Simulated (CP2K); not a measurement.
# CH2F2 (difluoromethane) at PBE0/aug-cc-pVDZ

What is the energy change on altering one bond length of CH2F2 (difluoromethane) at PBE0/aug-cc-pVDZ? 

The results are computed with CP2K 2026.2.

**What was measured.**

From NIST CCCBDB, for the gas: dipole moment 1.97 D.

How close the calculation comes is told below.

## 1. The system as given

CH2F2 has 5 atoms, charge 0, and is taken as a singlet. SMILES: `FCF`. The shape is that of a PBE0-D4/def2-TZVP optimisation.

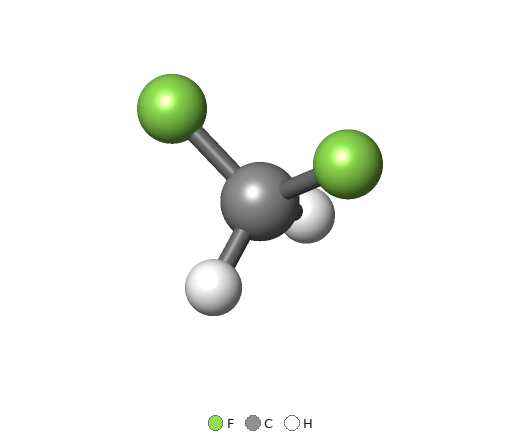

Viewed from a chosen angle; fluorine green, carbon grey, hydrogen white.

## 2. A single-point energy at PBE0/aug-cc-pVDZ

calc.inp

```
&FORCE_EVAL
  METHOD QS
  &DFT
    BASIS_SET_FILE_NAME ./aug_cc_pvdz.basis
    POTENTIAL_FILE_NAME POTENTIAL
    CHARGE 0
    MULTIPLICITY 1
    ! Quickstep
    &QS
      METHOD GAPW
      EPS_DEFAULT 1.0E-10
    &END
    ! plane-wave cutoff in Ry
    &MGRID
      CUTOFF 280
      REL_CUTOFF 50
      NGRIDS 4
    &END
    ! no periodic images
    &POISSON
      PERIODIC NONE
      POISSON_SOLVER WAVELET
    &END
    ! SCF settings
    &SCF
      SCF_GUESS ATOMIC
      EPS_SCF 1.0E-07
      MAX_SCF 150
      ADDED_MOS 3
      &DIAGONALIZATION
        ALGORITHM STANDARD
      &END
      &MIXING
        METHOD DIRECT_P_MIXING
        ALPHA 0.4
      &END
    &END
    &XC
      &XC_FUNCTIONAL
        &HYB_GGA_XC_PBEH
        &END
      &END
      &HF
        FRACTION 0.25
        &SCREENING
          EPS_SCHWARZ 1.0E-10
          SCREEN_ON_INITIAL_P F
        &END
        &INTERACTION_POTENTIAL
          POTENTIAL_TYPE COULOMB
        &END
        &MEMORY
          MAX_MEMORY 1050
        &END
      &END
    &END
    &PRINT
      &MOMENTS
        PERIODIC F
        REFERENCE COM
        MAX_MOMENT 1
      &END
      &MO ON
        ENERGIES T
        OCCUPATION_NUMBERS T
        NDIGITS 6
        &EACH
          QS_SCF 0
        &END
        ADD_LAST NUMERIC
      &END
      &LOWDIN ON
      &END
      &HIRSHFELD OFF
      &END
    &END
  &END
  &SUBSYS
    &CELL
      ABC [angstrom] 13.8 13.8 13.8
      PERIODIC NONE
    &END
    &COORD
      UNIT bohr
      F     -2.0282430     0.3613156     1.3195958
      C      0.0190862    -0.0319364    -0.1555245
      F      2.0607463    -0.3386389     1.3477527
      H     -0.2696639    -1.7629255    -1.2462744
      H      0.3123717     1.6331013    -1.3437842
    &END
    &TOPOLOGY
      &CENTER_COORDINATES
      &END
    &END
    &KIND F
      BASIS_SET aug-cc-pVDZ
      POTENTIAL ALL
      LEBEDEV_GRID 194
      RADIAL_GRID 100
    &END
    &KIND C
      BASIS_SET aug-cc-pVDZ
      POTENTIAL ALL
      LEBEDEV_GRID 194
      RADIAL_GRID 100
    &END
    &KIND H
      BASIS_SET aug-cc-pVDZ
      POTENTIAL ALL
      LEBEDEV_GRID 194
      RADIAL_GRID 100
    &END
  &END
&END

&GLOBAL
  PROJECT_NAME calc
  RUN_TYPE ENERGY
  PRINT_LEVEL MEDIUM
&END
```

Command:

```console
$ OMP_NUM_THREADS=1 cp2k.psmp -i calc.inp > calc.out 2>&1
```

Output, shortened:

```text
CP2K| version string:                                       CP2K version 2026.2
[...]
 GLOBAL| Method name                                                        CP2K
[...]
 GLOBAL| Run type                                                         ENERGY
[...]
 DFT| Spin restricted Kohn-Sham (RKS) calculation                            RKS
 DFT| Multiplicity                                                             1
[...]
 DFT| Charge                                                                   0
[...]
 FUNCTIONAL| HYB_GGA_XC_PBEH:
[...]
 QS| Method:                                                                GAPW
[...]
 QS| Density cutoff [a.u.]:                                                140.0
[...]
 QS| Relative density cutoff [a.u.]:                                        25.0
[...]
                             - Atoms:                                          5
[...]
                             - Spherical basis functions:                     87
[...]
 Number of electrons:                                                         26
[...]
     1 P_Mix/Diag. 0.40E+00    6.1     0.86531176      -239.1613837968 -2.39E+02
[...]
    14 DIIS/Diag.  0.35E-07    2.7     0.00000002      -238.7807455796 -1.42E-13
  *** SCF run converged in    14 steps ***
[...]
  Overlap energy of the core charge distribution:               0.00000162747554
  Self energy of the core charge distribution:               -241.06047390638633
  Core Hamiltonian energy:                                    -15.78305925168080
  Hartree energy:                                              52.48118055351761
  Exchange-correlation energy:                                 -7.29760576315884
  Hartree-Fock Exchange energy:                                -6.49431751683286
[...]
                     Mulliken Population Analysis
 #  Atom  Element  Kind  Atomic population                           Net charge
       1     F        1          9.381798                             -0.381798
       2     C        2          4.798000                              1.202000
       3     F        1          9.381817                             -0.381817
       4     H        3          1.219313                             -0.219313
       5     H        3          1.219072                             -0.219072
 # Total charge                             26.000000                  0.000000
[...]
  Dipole moment [Debye]
    X=  0.3588156E-02 Y= -0.5534326E-01 Z= -0.1902814E+01  Total=      1.9036218
 ENERGY| Total FORCE_EVAL ( QS ) energy [hartree]           -238.780745579572709
[...]
```

It took 44 s on 1 thread of Arm Neoverse V2, shared host; peak memory 1.2 GiB.

## 3. The distorted shape, same level

gas.inp

```
&global
   project_name gas
   run_type ENERGY
   print_level MEDIUM
&end global

&force_eval
   method QUICKSTEP
   &dft
      basis_set_file_name ./aug_cc_pvdz.basis
      potential_file_name POTENTIAL
      &qs
         method GAPW
         eps_default 1.0E-10
      &end qs
      &mgrid
         cutoff 280
         rel_cutoff 50
         ngrids 4
      &end mgrid
      &poisson
         periodic NONE
         poisson_solver WAVELET
      &end poisson
      &scf
         scf_guess ATOMIC
         eps_scf 1.0E-06
         max_scf 30
         &ot
            minimizer CG
            preconditioner FULL_ALL
         &end ot
         &outer_scf
            eps_scf 1.0E-06
            max_scf 10
         &end outer_scf
      &end scf
      &xc
         &xc_functional
            &hyb_gga_xc_pbeh
            &end hyb_gga_xc_pbeh
         &end xc_functional
         &hf
            fraction 0.25
            &screening
               eps_schwarz 1.0E-10
            &end screening
            &memory
               max_memory 1050
            &end memory
         &end hf
      &end xc
      &print
         &moments
            periodic F
            reference COM
            max_moment 1
         &end moments
         &mo_cubes
            nlumo 3
            nhomo -1
            write_cube F
         &end mo_cubes
         &lowdin ON
         &end lowdin
         &hirshfeld OFF
         &end hirshfeld
      &end print
   &end dft
   &subsys
      &cell
         abc 14.5 14.5 14.5
         periodic NONE
      &end cell
      &coord
         F      6.168100     6.946878     8.324538
         C      7.251500     6.738778     7.543938
         F      8.331900     6.576478     8.339438
         H      7.098700     5.822778     6.966738
         H      7.592944     8.677222     6.160562
      &end coord
      &kind F
         basis_set aug-cc-pVDZ
         potential ALL
         lebedev_grid 194
         radial_grid 100
      &end kind
      &kind C
         basis_set aug-cc-pVDZ
         potential ALL
         lebedev_grid 194
         radial_grid 100
      &end kind
      &kind H
         basis_set aug-cc-pVDZ
         potential ALL
         lebedev_grid 194
         radial_grid 100
      &end kind
   &end subsys
&end force_eval
```

Command:

```console
$ OMP_NUM_THREADS=1 cp2k.psmp gas.inp > gas.out
```

Output, shortened:

```text
CP2K| version string:                                       CP2K version 2026.2
[...]
 GLOBAL| Method name                                                        CP2K
[...]
 GLOBAL| Run type                                                         ENERGY
[...]
 DFT| Spin restricted Kohn-Sham (RKS) calculation                            RKS
 DFT| Multiplicity                                                             1
[...]
 DFT| Charge                                                                   0
[...]
 FUNCTIONAL| HYB_GGA_XC_PBEH:
[...]
 QS| Method:                                                                GAPW
[...]
 QS| Density cutoff [a.u.]:                                                140.0
[...]
 QS| Relative density cutoff [a.u.]:                                        25.0
[...]
                             - Atoms:                                          5
[...]
                             - Spherical basis functions:                     87
[...]
 Number of electrons:                                                         26
[...]
     1 OT CG       0.15E+00    6.3     0.47382296      -222.2373843377 -2.22E+02
[...]
     7 OT CG       0.12E+00    3.0     0.00000076      -238.6052770965 -3.95E-10
  *** SCF run converged in     7 steps ***
[...]
  Overlap energy of the core charge distribution:               0.00000082653952
  Self energy of the core charge distribution:               -241.06047390638633
  Core Hamiltonian energy:                                    -16.30185551879195
  Hartree energy:                                              52.99003666987955
  Exchange-correlation energy:                                 -7.13209836864008
  Hartree-Fock Exchange energy:                                -6.41744968030230
[...]
  Dipole moment [Debye]
    X= -0.2253796E+00 Y= -0.1341393E+01 Z= -0.6223566E+00  Total=      1.4958135
[...]
 WARNING : did not converge in ot_eigensolver
 number of iterations          299  exceeded maximum
 current gradient / target gradient   3.6657004914328957E-004  /    1.0000000000000001E-005
[...]
 HOMO - LUMO gap [eV] :    3.922490
 ENERGY| Total FORCE_EVAL ( QS ) energy [hartree]           -238.605277096513532
[...]
```

Wall time 3.2 min (1 thread of Arm Neoverse V2, shared host); peak memory 1.3 GiB.

## 4. Summary of results

Level: PBE0/aug-cc-pVDZ.

| quantity | value |
| --- | --- |
| first shape: total energy | -238.78075 Eh |
| first shape: dipole moment | 1.90 D |
| first shape: HOMO energy | -9.94 eV |
| first shape: LUMO energy | 0.04 eV |
| first shape: HOMO–LUMO gap | 9.98 eV |
| distorted shape: total energy | -238.60528 Eh |
| distorted shape: dipole moment | 1.50 D |
| distorted shape: HOMO energy | -7.62 eV |
| distorted shape: LUMO energy | -3.70 eV |
| distorted shape: HOMO–LUMO gap | 3.92 eV |
| energy change with the C2–H5 bond stretched from 1.094 to 2.406 Å | 4.775 eV |

In words: One bond (distorted shape) is far stretched, which a spin-restricted single reference describes badly; a broken-symmetry solution may lie lower. With the C2–H5 bond stretched from 1.094 to 2.406 Å the energy rises by 4.77 eV (461 kJ/mol). The first shape isn't relaxed at this level, so the change isn't measured from a minimum. A restricted reference can't describe the breaking bond well at this length. The measured dipole moment is 1.97 D (NIST CCCBDB); the computed value is 0.07 D (3 %) too low.
